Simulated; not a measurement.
## CdTe: single-point calculation

- system: CdTe (Cm, 4 atoms in the cell)
- method: DFT PBE, scalar-relativistic, plane waves, PAW, no spin polarisation

The structure derives from an entry of the Crystallography Open Database. It belongs to a series of runs on one base structure; here: mode 4 (29.3 1/cm) frozen in, largest displacement -0.400 A. Figures and captions count atoms from 1; the log counts them from 0 in places.

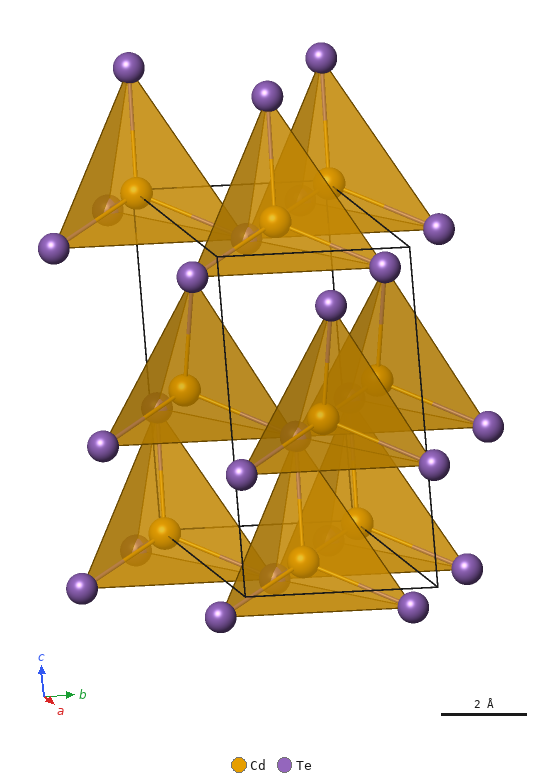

Figure 1. The structure as given in the input (polyhedral view of the cell 2 times as large as that of the calculation, set on its symmetry axes, seen slightly off an axis; polyhedra are completed across the faces of the cell). An atom can appear more than once, as a periodic image.

### Key numbers

- outcome: converged
- space group (tolerance 0.01 Å): Cm (8)
- electrons treated: 72
- free energy: −30470.5566 eV
- Fermi energy: 6.921 eV
- gap on the k-point mesh: 0.47 eV
- pressure: −0.47 GPa
- largest force (length of the vector): 0.284 eV/Å
- hardware: 2 threads of Intel Xeon @ 2.70GHz, 189 GiB of memory available, shared host
- wall time: 2.2 min (CPU time 4.4 min)
- peak memory: 2.3 GiB

### Notes

Warnings of the run: the k-point mesh lowers the symmetry that the run can use.

### Input
```yaml
crystal:
  lattice:
    - [0.0, -3.3086866831, -3.3086866831]
    - [-3.3086866831, 0.0, -3.3086866831]
    - [3.3086866831, 3.3086866831, -6.6173733662]
  atoms:
    - { symbol: Cd, position: [0.401290535, 0.5493547054, 0.5000000542] }
    - { symbol: Cd, position: [0.098709465, -0.0493547054, -5.42e-08] }
    - { symbol: Te, position: [0.4606602832, 0.3321698257, 0.8750000655] }
    - { symbol: Te, position: [0.7893397168, 0.9178301743, 0.3749999345] }
basis:
  ecutwfc: 420
kpoints:
  mp_grid: { grid: [12, 12, 8] }
hamiltonian:
  xc: pbe
scf:
  occupations: { method: gaussian, width: 0.05 }
output:
  forces: true
  stress: true
  eigenvalues: true
```

Launched with:
```bash
dft run input.yaml --threads 2 --pin off --max-ram 5120MiB --backend cpu --events-out ev --progress --plain --runs-dir out
```

### Log
```
Warning: crystal.symmetry: narrowed to the stabiliser of the k-point mesh — unitary ops 2 → 1; excluded 1 operation that carries a point of the 12×12×8 mesh (shift [0, 0, 0]) off the mesh (the run samples exactly the mesh kpoints.mp_grid names, as under crystal.symmetry.detect: false, and its converged state has the mesh's symmetry, not the crystal's; ε∞, the Born charges and the force constants of a linear response (`dielectric:` by the response, `phonons.method: dfpt`) are averaged over those of the crystal's operations that the state keeps within a tolerance, where `mesh_tensors`, `unaveraged_element` or `gamma_mean_max_change_ev_ang2` stands beside them; a row that `dielectric.field_direction` solves alone is averaged likewise, with nothing beside; a Γ-centred mesh of equal divisions is mapped onto itself by every operation and keeps the whole group, as does a half-shifted one under kpoints.further_shifts: images)
Engine: dft, x86_64-unknown-linux-gnu
Pseudopotentials: kind: paw
Pseudopotential: Cd, paw, valence charge 20, recommended cutoff 420 eV (normal), Cd.paw
Pseudopotential: Te, paw, valence charge 16, recommended cutoff 420 eV (normal), Te.paw
Functional definition: PBE
  parameter kappa = 0.804
  parameter beta = 0.06672455060314922
  exchange = pbe_x(kappa = kappa, mu = beta*pi^2/3)
  correlation = pbe_c(beta = beta)
Crystal: 4 atoms, lattice volume = 144.886 Å³
Basis set: ecut = 420 eV, 2815 PW (Γ), exchange–correlation on 64×64×120 points (8 copies of the dense FFT grid, shifted against one another)
Bands: 44, of which v1, the nominal top of the filled ones, is band 36 counted from 1 (35 counted from 0)
Symmetry: 1 space group operations
k-points: 580 of 1152 (time reversal used)
Non-local potential: Cd, projectors of the file, l = 0: 3, l = 1: 2, l = 2: 2, l = 3: 1
Non-local potential: Te, projectors of the file, l = 0: 2, l = 1: 2, l = 2: 2, l = 3: 2
PAW form: soft (Blöchl's): semilocal exchange-correlation on the pseudo side does not see the compensation charge
PAW one-centre angular grid: Cd, 590 points (default); XC on 64 Gauss nodes
PAW one-centre angular grid: Te, 590 points (default); XC on 64 Gauss nodes
Initial density: superposition of atomic densities (neutral atoms: chi_scale 0, normalization atom), corrected by the library's trained network
Initial wavefunctions: pseudopotential atomic-orbital guess
Functional: x = pbe(κ = 0.804, μ = 0.2195149727645171), c = pbe(β = 0.06672455060314922)
SCF iter   1: F=—  HF=-30470.557233 eV  |F-HF|=—  |Δ(HF+E_count)|=         —  Δρ=1.31e-3  dr2=5.94e-3  ethr=1.77e-3  ⟨swp⟩=7.8  Hψ=105635  notcnv=0  defer=254
preconditioner: auto → Resta (q_TF=auto, 2.428 Å⁻¹)  ε∞=3.8  [insulator: Δε(μ)=0.448 eV  Ē_g=11.100 eV  σ=0.050 eV  W_gap=1.00  n_scr=28 (ndim 8)  ℏωp=18.5 eV  f_vac=0.197  D(μ)=0.00/eV (n_scr^D=0)  ε∞_Penn≈3.8]
SCF iter   2: F=—  HF=-30470.556740 eV  |F-HF|=—  |Δ(HF+E_count)|=   4.93e-4  Δρ=8.03e-4  dr2=2.12e-3  ethr=8.25e-6  ⟨swp⟩=2.0  Hψ=41135  notcnv=0  defer=715
SCF iter   3: F=—  HF=-30470.556574 eV  |F-HF|=—  |Δ(HF+E_count)|=   1.65e-4  Δρ=3.94e-4  dr2=1.88e-4  ethr=2.95e-6  ⟨swp⟩=2.0  Hψ=34886  notcnv=0  defer=175
automatic band count: iteration 3 solves 43 bands in place of 44: the levels show a gap, and the empty bands left out lie too high to hold charge; the band table lists the bands solved (type scf.n_extra_bands for more)
SCF iter   4: F=—  HF=-30470.556536 eV  |F-HF|=—  |Δ(HF+E_count)|=   3.85e-5  Δρ=1.17e-4  dr2=3.01e-5  ethr=2.61e-7  ⟨swp⟩=2.0  Hψ=43337  notcnv=0  defer=175
SCF iter   5: F=—  HF=-30470.556569 eV  |F-HF|=—  |Δ(HF+E_count)|=   3.29e-5  Δρ=5.16e-5  dr2=6.66e-6  ethr=4.18e-8  ⟨swp⟩=2.1  Hψ=34923  notcnv=0  defer=175
SCF iter   6: F=—  HF=-30470.556575 eV  |F-HF|=—  |Δ(HF+E_count)|=   6.15e-6  Δρ=1.40e-5  dr2=4.88e-7  ethr=9.25e-9  ⟨swp⟩=2.0  Hψ=34478  notcnv=0  defer=175
SCF iter   7: F=-30470.556576 eV  HF=-30470.556576 eV  |F-HF|=2.16e-9  |Δ(HF+E_count)|=   9.83e-7  Δρ=6.69e-6  dr2=9.26e-8  ethr=1.39e-10  ⟨swp⟩=9.3  Hψ=110117  notcnv=0
SCF 1 converged in 7 iterations: F = -30470.556576 eV  dr2 = 9.26e-8
  greatest PAW one-centre occupation: 1.000 electrons in one spin orbital (limit 2), on the Cd atom at site 0 (counted from 0), in its partial waves of l = 0
SCF converged after 7 iterations
Free energy (F): -30470.556576 eV
Harris-Foulkes:  -30470.556576 eV  (|F-HF|=2.16e-9)
Internal energy: -30470.556576 eV  (E = F + TS)
E sigma→0 (E₀):  -30470.556576 eV
Fermi energy:    6.921079 eV
--- Per-component energies (eV) ---
  E_band       = -1629.286967
  E_kinetic    = 1368.591321
  E_local      = -11041.438523  (includes V_loc(G=0)·N_el)
  E_nonlocal   = -553.510814
  E_hartree    = 5544.230694
  E_xc         = -600.566637
  E_vxc        = -649.482719  (∫ρ·V_xc dr)
  E_paw        = -17492.117628  (= ΣΔE_a)
  E_vpaw       = -1841.916223  (= ΣTr[D̂ρ^β])
  E_aug_tail   = -0.000323  (compensation charges beyond the density's cutoff)
  E_ewald      = -7695.744667
  E_smearing   = -0.000000  (= −TS)
  E_closure    = 0.000000  (closes the sum)
  Σ components = -30470.556576   (vs F -30470.556576, Δ=0.00e0)
--- Forces (eV/Å), atoms counted from 1 ---
  atom   1  Cd     0.19390488    -0.07202046    -0.19390604
  atom   2  Cd     0.02902088     0.23462289    -0.02901723
  atom   3  Te    -0.18462160     0.05376271     0.18460886
  atom   4  Te    -0.03831483    -0.21637730     0.03832552
  max |Σ_I F_I| component: 1.22e-5 eV/Å
--- Stress (GPa, compression-positive) ---
       -0.346480      -0.285105       0.321575
       -0.285105      -0.720573       0.285080
        0.321575       0.285080      -0.346409
  P = ⅓ Tr σ = -0.4712 GPa (-4.712 kbar)
--- Band table (eV; the first three rows and the last of 580) ---
  k-point 0: bands = ["-95.3825", "-95.3757", "-56.4584", "-56.4436", "-56.4431", "-56.4388", "-56.4367", "-56.4268", "-29.2874", "-29.2842", "-29.2811", "-29.2766", "-29.2764", "-29.2741", "-29.2619", "-29.2577", "-29.2527", "-29.2495", "-4.2018", "-3.8159", "-1.4832", "-1.4747", "-1.4563", "-1.4276", "-1.4042", "-1.2707", "-1.2637", "-1.2543", "-1.2444", "-0.9953", "2.6718", "5.9346", "5.9906", "6.4565", "6.5740", "6.6846", "7.1575", "8.3815", "11.0706", "11.2999", "11.3299", "11.8188", "11.9625"]
  k-point 1: bands = ["-95.3825", "-95.3757", "-56.4584", "-56.4436", "-56.4431", "-56.4388", "-56.4368", "-56.4268", "-29.2874", "-29.2842", "-29.2811", "-29.2766", "-29.2764", "-29.2741", "-29.2619", "-29.2577", "-29.2527", "-29.2495", "-4.1875", "-3.8308", "-1.4795", "-1.4737", "-1.4544", "-1.4281", "-1.4006", "-1.2721", "-1.2672", "-1.2514", "-1.2436", "-1.0240", "2.7793", "5.9067", "6.0078", "6.2296", "6.4545", "6.5500", "7.5720", "8.3871", "11.0895", "11.2605", "11.3089", "11.8670", "12.0597"]
  k-point 2: bands = ["-95.3825", "-95.3757", "-56.4584", "-56.4436", "-56.4431", "-56.4388", "-56.4368", "-56.4268", "-29.2874", "-29.2842", "-29.2811", "-29.2766", "-29.2764", "-29.2741", "-29.2619", "-29.2577", "-29.2527", "-29.2495", "-4.1466", "-3.8732", "-1.4716", "-1.4711", "-1.4492", "-1.4293", "-1.3862", "-1.2755", "-1.2727", "-1.2474", "-1.2421", "-1.0964", "3.0843", "5.4415", "6.0551", "6.0564", "6.4002", "6.4849", "8.0370", "8.4047", "11.0671", "11.3195", "11.3326", "11.9886", "12.1931"]
  k-point 579: bands = ["-95.3825", "-95.3757", "-56.4584", "-56.4436", "-56.4431", "-56.4388", "-56.4368", "-56.4268", "-29.2872", "-29.2840", "-29.2810", "-29.2766", "-29.2764", "-29.2743", "-29.2618", "-29.2577", "-29.2524", "-29.2496", "-3.8036", "-3.7697", "-1.4092", "-1.3979", "-1.3624", "-1.3493", "-1.2920", "-1.2840", "-1.2514", "-1.2421", "-0.9682", "-0.8695", "2.6554", "3.0050", "4.6598", "4.8983", "5.4270", "5.4889", "9.3175", "9.4201", "10.5280", "11.3564", "12.5876", "12.9346", "13.4369"]
```

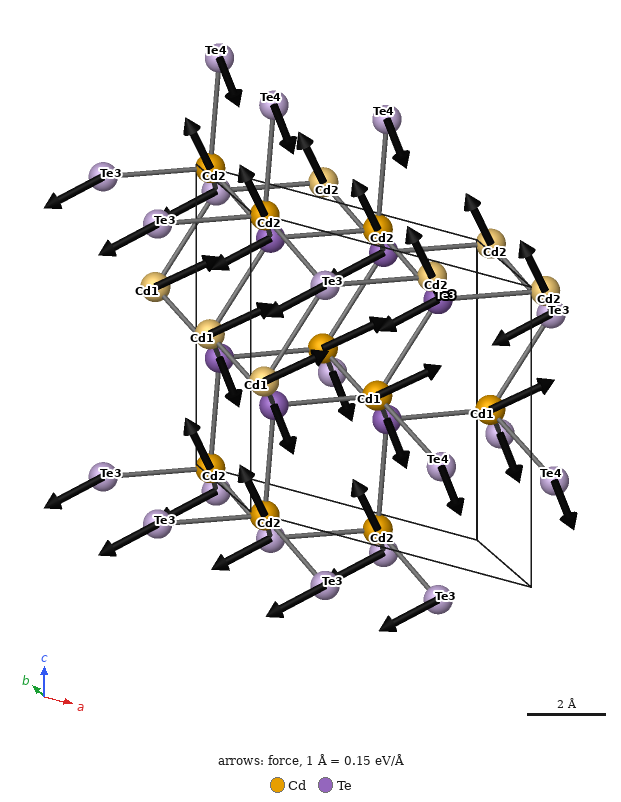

Figure 2. Forces on the atoms as black arrows (ball-and-stick view of the cell 2 times as large as that of the calculation, set on its symmetry axes, seen slightly off an axis; neighbours outside the cell are drawn fainter; atoms are numbered from 1 in the order of the input). The largest act on Cd1 (0.28 eV/Å); Te3 (0.27 eV/Å); Cd2 (0.24 eV/Å); Te4 (0.22 eV/Å). The geometry is not a stationary point of this energy.

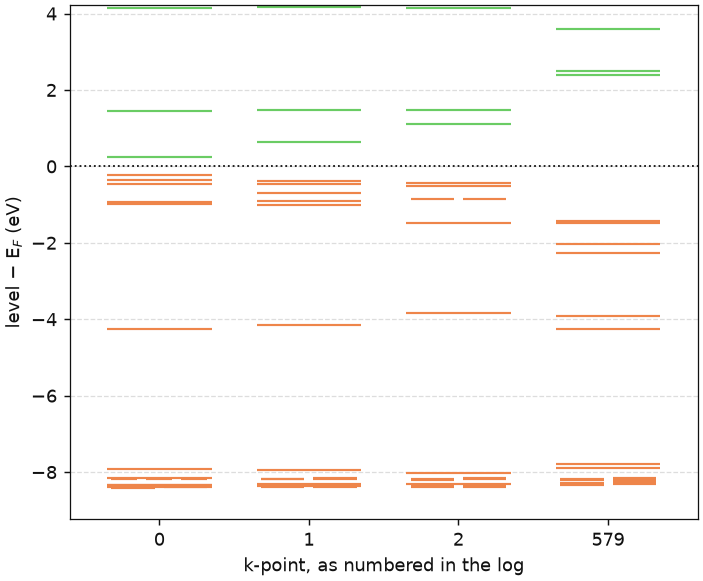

Figure 3. Kohn–Sham levels near the Fermi level (dotted) at the few k-points that the log prints; levels within 0.02 eV of each other stand side by side. Among these points the highest filled and lowest empty levels are 0.47 eV apart, which is the gap on the mesh.
